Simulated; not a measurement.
# Single-point calculation of SnO

System: SnO (4 atoms in the cell).
Method: DFT, PBE, plane waves, PAW, no spin polarisation.

The structure derives from an entry of the Crystallography Open Database.

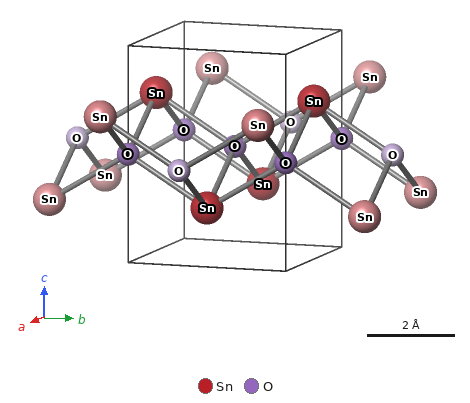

Fig. 1: The structure (ball-and-stick view of the cell of the calculation, seen slightly off an axis; neighbours outside the cell are drawn fainter).

The input
```yaml
crystal:
  lattice:
    - [3.8678720426, 0.0, 0.0]
    - [0.0, 3.8678720426, 0.0]
    - [0.0, 0.0, 5.0775141031]
  atoms:
    - { symbol: Sn, position: [0.5, 0.0, 0.7283475553] }
    - { symbol: Sn, position: [0.0, 0.5, 0.2716524447] }
    - { symbol: O, position: [0.5, 0.5, 0.5] }
    - { symbol: O, position: [0.0, 0.0, 0.5] }
basis:
  ecutwfc: "33.1 Ry"
  precision: f64
kpoints:
  mp_grid: { grid: [10, 10, 8] }
hamiltonian:
  xc: pbe
scf:
  occupations: { method: gaussian, width: 0.02 }
  eigensolver: { kind: davidson }
output:
  forces: true
  eigenvalues: true
  stress: true
```

Machine: 1 thread of Intel Xeon @ 2.90GHz (Ice Lake), 192 GiB of memory available, shared host.

Command:
```bash
dft run input.yaml --threads 1 --pin off --max-ram 2560MiB --backend cpu --events-out ev --progress --plain --runs-dir out
```

Output
```
Engine: dft, x86_64-unknown-linux-gnu
Pseudopotentials: kind: paw
Pseudopotential: Sn, paw, valence charge 14, recommended cutoff 420 eV (normal), Sn.paw
Pseudopotential: O, paw, valence charge 6, recommended cutoff 420 eV (normal), O.paw
Functional definition: PBE
  parameter kappa = 0.804
  parameter beta = 0.06672455060314922
  exchange = pbe_x(kappa = kappa, mu = beta*pi^2/3)
  correlation = pbe_c(beta = beta)
Crystal: 4 atoms, lattice volume = 75.962 Å³
Basis set: ecut = 450.3484423711014 eV, 1617 PW (Γ), exchange–correlation on 54×54×72 points (8 copies of the dense FFT grid, shifted against one another)
Bands: 24, of which v1, the nominal top of the filled ones, is band 20 counted from 1 (19 counted from 0)
Symmetry: 16 space group operations
Space group: P4/nmm (ITA 129), of the structure as read, at distance tolerance 4.2e-5 Å
k-points: 105 of 800
Non-local potential: Sn, projectors of the file, l = 0: 2, l = 1: 2, l = 2: 2, l = 3: 2
Non-local potential: O, projectors of the file, l = 0: 2, l = 1: 2, l = 2: 1
PAW form: soft (Blöchl's): semilocal exchange-correlation on the pseudo side does not see the compensation charge
PAW one-centre angular grid: Sn, 590 points (default); XC on 64 Gauss nodes
PAW one-centre angular grid: O, 110 points (default); XC on 64 Gauss nodes
Initial density: superposition of atomic densities (neutral atoms: chi_scale 0, normalization atom), corrected by the library's trained network
Initial wavefunctions: pseudopotential atomic-orbital guess
Functional: x = pbe(κ = 0.804, μ = 0.2195149727645171), c = pbe(β = 0.06672455060314922)
SCF iter   1: F=—  HF=-13183.414723 eV  |F-HF|=—  |Δ(HF+E_count)|=         —  Δρ=1.42e-3  dr2=1.29e-3  ethr=1.77e-3  ⟨swp⟩=6.9  Hψ=10998  notcnv=0
preconditioner: auto → Resta (q_TF=auto, 2.452 Å⁻¹)  ε∞=3.3  [insulator: Δε(μ)=0.516 eV  Ē_g=17.868 eV  σ=0.020 eV  W_gap=1.00  n_scr=18 (ndim 8)  ℏωp=26.9 eV  f_vac=0.034  D(μ)=0.00/eV (n_scr^D=0)  ε∞_Penn≈3.3]
SCF iter   2: F=—  HF=-13183.417097 eV  |F-HF|=—  |Δ(HF+E_count)|=   2.37e-3  Δρ=9.13e-4  dr2=3.49e-4  ethr=3.23e-6  ⟨swp⟩=5.9  Hψ=9875  notcnv=0  defer=73
SCF iter   3: F=—  HF=-13183.417449 eV  |F-HF|=—  |Δ(HF+E_count)|=   3.52e-4  Δρ=4.12e-4  dr2=9.36e-5  ethr=8.72e-7  ⟨swp⟩=3.4  Hψ=5453  notcnv=0  defer=41
SCF iter   4: F=—  HF=-13183.417535 eV  |F-HF|=—  |Δ(HF+E_count)|=   8.55e-5  Δρ=1.40e-4  dr2=1.39e-5  ethr=2.34e-7  ⟨swp⟩=4.1  Hψ=6943  notcnv=0  defer=22
SCF iter   5: F=—  HF=-13183.417531 eV  |F-HF|=—  |Δ(HF+E_count)|=   3.51e-6  Δρ=5.25e-5  dr2=1.65e-6  ethr=3.48e-8  ⟨swp⟩=3.6  Hψ=6001  notcnv=0  defer=13
iter 6 solved again at ethr=1.97e-10 eV; its pass at ethr=4.13e-9 eV (dr2=7.86e-8 eV) is discarded
SCF iter   6: F=-13183.417532 eV  HF=-13183.417532 eV  |F-HF|=4.38e-8  |Δ(HF+E_count)|=   9.91e-7  Δρ=1.05e-5  dr2=7.54e-8  ethr=1.97e-10  ⟨swp⟩=3.5  Hψ=12651  notcnv=0  defer=7
the search or the solves at the SCF's close seem to have found levels that the self-consistency loop had missed (the run counts 2). By its estimate they hold under 1e-12 electrons; where the run keeps them, the occupations were computed again with them
SCF 1 converged in 6 iterations: F = -13183.417532 eV  dr2 = 7.54e-8
  Residual-converged pass: ⟨swp⟩=4.0  Hψ=6332  notcnv=0  max |occ|·‖R‖ = 6.5e-6 eV (tolerance 6.7e-6 eV)  dr2=7.93e-8  dr2_onsite=4.56e-9  max |Δocc| = 9.1e-78
  greatest PAW one-centre occupation: 0.993 electrons in one spin orbital (limit 2), on the Sn atom at site 1 (counted from 0), in its partial waves of l = 2
SCF converged after 6 iterations
Free energy (F): -13183.417532 eV
Harris-Foulkes:  -13183.417532 eV  (|F-HF|=4.38e-8)
Internal energy: -13183.417532 eV  (E = F + TS)
E sigma→0 (E₀):  -13183.417532 eV
Fermi energy:    8.969130 eV
--- Per-component energies (eV) ---
  E_band       = -223.915587
  E_kinetic    = 721.504625
  E_local      = -2904.926127  (includes V_loc(G=0)·N_el)
  E_nonlocal   = 31.959150
  E_hartree    = 1543.940275
  E_xc         = -912.364983
  E_vxc        = -379.702586  (∫ρ·V_xc dr)
  E_paw        = -8588.093423  (= ΣΔE_a)
  E_vpaw       = -780.631973  (= ΣTr[D̂ρ^β])
  E_aug_tail   = 0.004043  (compensation charges beyond the density's cutoff)
  E_ewald      = -3075.441093
  E_smearing   = -0.000000  (= −TS)
  E_closure    = -0.000000  (closes the sum)
  Σ components = -13183.417532   (vs F -13183.417532, Δ=0.00e0)
--- Forces (eV/Å), atoms counted from 1 ---
  atom   1  Sn     0.00000000     0.00000000    -0.00476465
  atom   2  Sn     0.00000000     0.00000000     0.00476465
  atom   3  O      0.00000000     0.00000000     0.00000000
  atom   4  O      0.00000000     0.00000000     0.00000000
  max |Σ_I F_I| component: 0.00e0 eV/Å
--- Stress (GPa, compression-positive) ---
       -0.037038       0.000000       0.000000
        0.000000      -0.037038       0.000000
        0.000000       0.000000      -0.036937
  P = ⅓ Tr σ = -0.0370 GPa (-0.370 kbar)
--- Band table (eV; the first three rows and the last of 105) ---
  k-point 0: bands = ["-13.0321", "-12.6698", "-12.6587", "-12.6587", "-12.6352", "-12.6131", "-12.5920", "-12.5760", "-12.5593", "-12.5593", "-10.9693", "-8.5931", "1.3536", "2.5162", "2.9075", "2.9075", "5.5672", "5.8429", "5.8429", "8.7150", "10.6486", "12.7876", "13.6344", "13.6344"]
  k-point 1: bands = ["-13.0309", "-12.6711", "-12.6564", "-12.6564", "-12.6341", "-12.6119", "-12.5931", "-12.5771", "-12.5619", "-12.5619", "-10.9661", "-8.5932", "1.0293", "2.9184", "2.9184", "2.9786", "5.5599", "5.8411", "5.8411", "8.5476", "10.5410", "12.8669", "13.1182", "13.1182"]
  k-point 2: bands = ["-13.0277", "-12.6742", "-12.6501", "-12.6501", "-12.6314", "-12.6084", "-12.5958", "-12.5804", "-12.5686", "-12.5686", "-10.9585", "-8.5933", "0.5752", "2.9452", "2.9452", "3.8346", "5.5427", "5.8363", "5.8363", "8.0278", "10.4314", "12.5418", "12.5418", "12.8336"]
  k-point 104: bands = ["-12.9440", "-12.9440", "-12.6443", "-12.6443", "-12.6158", "-12.6158", "-12.5765", "-12.5765", "-12.5546", "-12.5546", "-9.4208", "-9.4208", "0.1881", "0.1881", "3.6411", "3.6411", "6.3572", "6.3572", "6.4826", "6.4826", "11.3218", "11.3218", "12.4499", "12.4499"]
```

Results in brief

```tsv
quantity	value
outcome	converged
space group (tolerance 0.01 Å)	P4/nmm (129)
electrons treated	40
free energy	−13183.4175 eV
Fermi energy	8.969 eV
gap on the k-point mesh	0.51 eV
pressure	−0.04 GPa
largest force (length of the vector)	0.005 eV/Å
wall time	16 s
peak memory	0.45 GiB
```

Notes

Settings chosen away from the usual ones: basis.ecutwfc set to 33.1 Ry (from 420); scf.eigensolver.kind set to davidson; basis.precision set to f64.
